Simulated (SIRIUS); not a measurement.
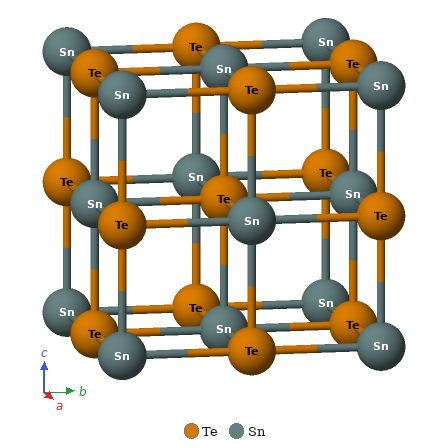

System: SnTe, space group Fm-3m (No. 225). The picture shows the conventional cell.

Input of the run:
```
{
  "control": {
    "processing_unit": "cpu",
    "verbosity": 1,
    "num_bands_to_print": 17,
    "print_forces": false,
    "print_stress": true
  },
  "parameters": {
    "electronic_structure_method": "pseudopotential",
    "xc_functionals": ["XC_GGA_X_PBE", "XC_GGA_C_PBE"],
    "gk_cutoff": 6.4,
    "pw_cutoff": 20.0,
    "ngridk": [3, 3, 3],
    "shiftk": [0, 0, 0],
    "smearing": "fermi_dirac",
    "smearing_width": 0.0018374661,
    "num_bands": 17,
    "num_mag_dims": 0,
    "num_dft_iter": 100,
    "energy_tol": 1e-08,
    "density_tol": 1e-06
  },
  "iterative_solver": {
    "type": "davidson",
    "min_tolerance": 1e-09,
    "tolerance_scale": [0.1, 0.25]
  },
  "mixer": {
    "type": "anderson",
    "beta": 0.7,
    "max_history": 8
  },
  "settings": {
    "tol_ne": 1e-10
  },
  "unit_cell": {
    "lattice_vectors": [
      [0.0, 5.954243559777, 5.954243559777],
      [5.954243559777, 0.0, 5.954243559777],
      [5.954243559777, 5.954243559777, 0.0]
    ],
    "atom_coordinate_units": "lattice",
    "atom_types": ["Te", "Sn"],
    "atom_files": {
      "Te": "Te.json",
      "Sn": "Sn.json"
    },
    "atoms": {
      "Te": [
        [0.5, 0.5, 0.5]
      ],
      "Sn": [
        [0.0, 0.0, 0.0]
      ]
    }
  }
}
```

Launched with:
```bash
upf_to_json Te.GGA_PBE-JTH.UPF
upf_to_json Sn.GGA_PBE-JTH.UPF
OMP_NUM_THREADS=1 sirius.scf --input=sirius.json --output=out.json --task=3 --volume_scale0=0.94 --volume_scale1=1.06 --num_eos_points=7
```

Computed with SIRIUS 7.10.0: plane-wave DFT, no spin polarisation; energies at scaled volumes of the given cell, shape and fractions fixed, counted from the fit's minimum, third-order Birch-Murnaghan fit. Level: PBE.

- k mesh: 3×3×3
- occupations: Fermi–Dirac
- smearing width: 0.05 eV
- potentials: jth pbe 2.0
- wave cutoff: 557.3 eV
- density cutoff: 5442 eV

Describe the result: the energy and pressure against volume. The volume takes the values 29.40, 30.03, 30.66, 31.28, 31.91, 32.53, 33.16 Å³/atom.

A third-order Birch–Murnaghan fit gives V0 = 32.78 Å³/atom, B0 = 42.5 GPa and B′ = 4.4. The energy is 55.92 meV/atom at volume 29.40 Å³/atom and 0.57 meV/atom at 33.16 Å³/atom; the lowest computed point is at volume 32.53 Å³/atom (0.27 meV/atom), and no other minimum shows. The pressure falls from 5.81 GPa at volume 29.40 Å³/atom to −0.51 GPa at 33.16 Å³/atom, and changes sign near 32.75 Å³/atom.

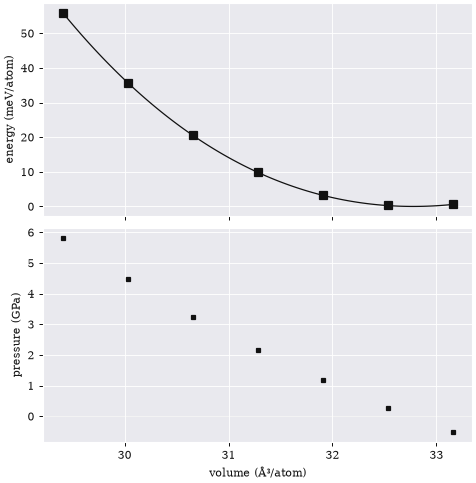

Limits of the calculation: coarse k mesh.

The SIRIUS run behind this (2 atoms in its input) took 2.7 min of wall time on one thread of Arm Neoverse V1. The host was shared with other jobs, which can slow a run.
